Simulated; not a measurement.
## La2O3 (P-3m1): free strain along c against strain, fitted and tested on a withheld row

System: La2O3 (P-3m1), 3 O and 2 La in the cell. From the study “La2O3 (P-3m1) under biaxial strain in the (0001) plane, that of a and b”.

Method: DFT LDA, scalar-relativistic, plane waves, PAW; PAW set soft_1. Settings shared by all rows: cutoff 420 eV, 9×9×4 k-mesh. Spin-orbit coupling is left out, which can matter for the heavy elements here. The PAW files were made for PBE; the program adapts parts of them to the functional of the run, but their partial waves stay those of PBE, an approximation that was not tested in this session. Only the zone centre was solved, so an instability at another wavevector cannot show here.

Stress is positive in compression; energies are extrapolated to zero smearing, and E0 is that at rest; the axis is the normal of the plane; the edges not held and the atoms are relaxed in each cell.

The table, with one value held back:

```
strain (%)  free strain along c (%)
        -4                     5.32
        -3                     4.01
        -2                     2.68
        -1                        ?
         0                     0.00
         1                    -1.37
         2                    -2.77
         3                    -4.19
         4                    -5.60
```

Q: Fit the rows given and predict the free strain along c at strain = -1 %.

**Law.** A free edge answers a strain in proportion at first, so a cubic holds the ratio and its change. In symbols, y = c0 + c1 x + c2 x² + c3 x³, both in %, with free strain along c in %.

**Fit.** Least squares on 8 rows gives c0 = -0.0054574, c1 = -1.3634, c2 = -0.0086909 and c3 = -1.3056e-4.

```
strain (%)  computed     fit  computed − fit
        -4      5.32   5.317           0.003
        -3      4.01   4.010           0.000
        -2      2.68   2.688          -0.008
         0      0.00  -0.005           0.005
         1     -1.37  -1.378           0.008
         2     -2.77  -2.768          -0.002
         3     -4.19  -4.177          -0.013
         4     -5.60  -5.606           0.006
```

At zero strain the ratio is −c1 = 1.36, the biaxial relaxation ratio of this plane.

**Prediction.** At strain = -1 % the law predicts 1.349 %. The computed value is 1.35 %, within one unit of its last digit of the prediction. The row lies between fitted rows, so this is an interpolation. The miss is of the size of the rounding of the printed values.

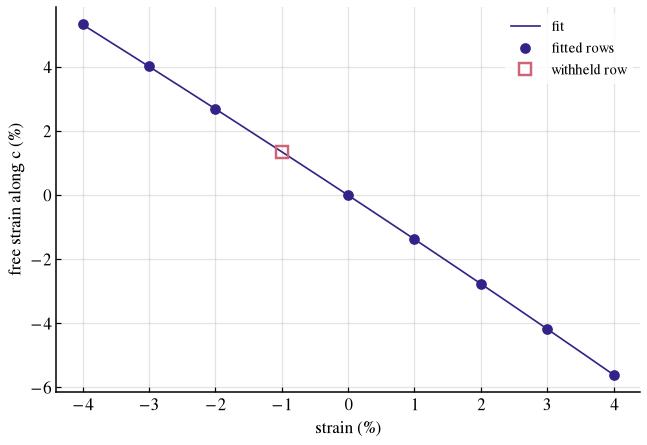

The rows, the fitted law and the withheld row.

Measured cost of this study's runs, whether or not they are used above (LDA, La2O3, 5 atoms, k-mesh 9×9×4, cutoff 420 eV), all on 8 threads of Arm Neoverse N1, shared host:

| run | runs | wall time |
| --- | --- | --- |
| cell relaxation | 10 | 6.9 to 19 s each |
| DFPT phonons | 9 | 65 s to 1.7 min each |

[Logs are printed without paths, hosts, clocks, repeated set-up lines and the standing remarks that a program may print on its own settings, such as how far it seeks lower states.]

[Hosts, paths, dates, database ids (printed as entryN), source tags and the programs' standing remarks are cut or masked in the printed files.]
